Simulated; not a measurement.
## GaNi (Pm-3m): vibrational entropy S against temperature, fitted and tested on a withheld row

The database entry behind the starting cell differs from later determinations by our own check (about 0.2 % long), so it need not match the best structure at ambient conditions.

System: GaNi (Pm-3m), 1 Ga and 1 Ni in the cell. Cell as run: a = 2.873, b = 2.873, c = 2.873 Å, angles 90.0, 90.0, 90.0°, 2 atoms. From the study “GaNi (Pm-3m): from the cell to its phonons”.

Method: DFT PBEsol, scalar-relativistic, plane waves, PAW. Settings shared by all rows: cutoff 420 eV, 16×16×16 k-mesh, 4×4×4 q-mesh, Methfessel-Paxton occupations, smearing width 0.15 eV. This run has no spin polarisation, although Ni can carry a moment. The phonon runs are without spin polarisation, although the cell has an odd electron count. These are harmonic frequencies at zero temperature: anharmonic shifts, linewidths and thermal expansion are left out.

Harmonic thermodynamic functions per atom, from the density of states. Interpolated from a 4×4×4 q mesh.

Results; the value marked ? is withheld:

```csv
temperature (K),vibrational entropy S (J/mol-atom/K)
0,0.00
50,3.47
100,11.78
200,25.49
300,34.83
400,41.72
500,47.16
600,?
700,55.44
800,58.74
900,61.66
1000,64.27
```

Q: What vibrational entropy S should the row at temperature = 600 K hold? Fit a suitable law to the other rows.

**Law.** At high temperature the harmonic entropy is S = 3R [ln(T/θ₀) + 1] + b/T², with kθ₀ the geometric mean of ħω, so S − 3R ln T is a straight line in 1/T² (3R = 24.943 J/(mol K), T in K). Only rows from 300 K up are used. In symbols, S − 3R ln T = c0 + c1 (10⁴/T²), with vibrational entropy S in J/mol-atom/K.

**Fit.** Least squares on 7 rows: the means are 0.0388556 for 10⁴/T² and -107.862 for S − 3R ln T; the sums about the means are Sxx = 0.00819644 and Sxy = 0.0475992. So c1 = Sxy/Sxx = 5.8073 and c0 = -107.862 − c1 × 0.0388556 = -108.088.

```csv
temperature (K),10⁴/T²,S − 3R ln T,computed,fit,computed − fit
300,0.11111,-107.4417,34.83,34.829,0.001
400,0.0625,-107.7275,41.72,41.722,-0.002
500,0.04,-107.8535,47.16,47.158,0.002
700,0.020408,-107.9662,55.44,55.437,0.003
800,0.015625,-107.9969,58.74,58.740,0.000
900,0.012346,-108.0149,61.66,61.659,0.001
1000,0.01,-108.0329,64.27,64.273,-0.003
```

The intercept is 3R (1 − ln θ₀), so θ₀ = exp(1 − c0/3R) = 207 K, or 144 cm⁻¹.

**Prediction.** At temperature = 600 K, 10⁴/T² = 0.027778, the fit gives S − 3R ln T = -107.9267, so the law predicts 51.634 J/mol-atom/K. The computed value is 51.63 J/mol-atom/K, within one unit of its last digit of the prediction. The row lies between fitted rows, so this is an interpolation.

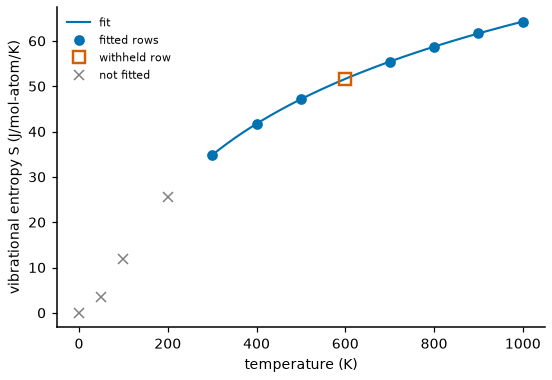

The rows, the fitted law and the withheld row.

Cost of the run (DFPT phonons, PBEsol, GaNi, 2 atoms, k-mesh 16×16×16, cutoff 420 eV, q-mesh 4×4×4): 15 min of wall time on 4 threads of Arm Neoverse N1, shared host.

[Logs are printed without paths, hosts, clocks, repeated set-up lines and the standing remarks that a program may print on its own settings, such as how far it seeks lower states.]

[Hosts, paths, dates, database ids (printed as entryN), source tags and the programs' standing remarks are cut or masked in the printed files.]
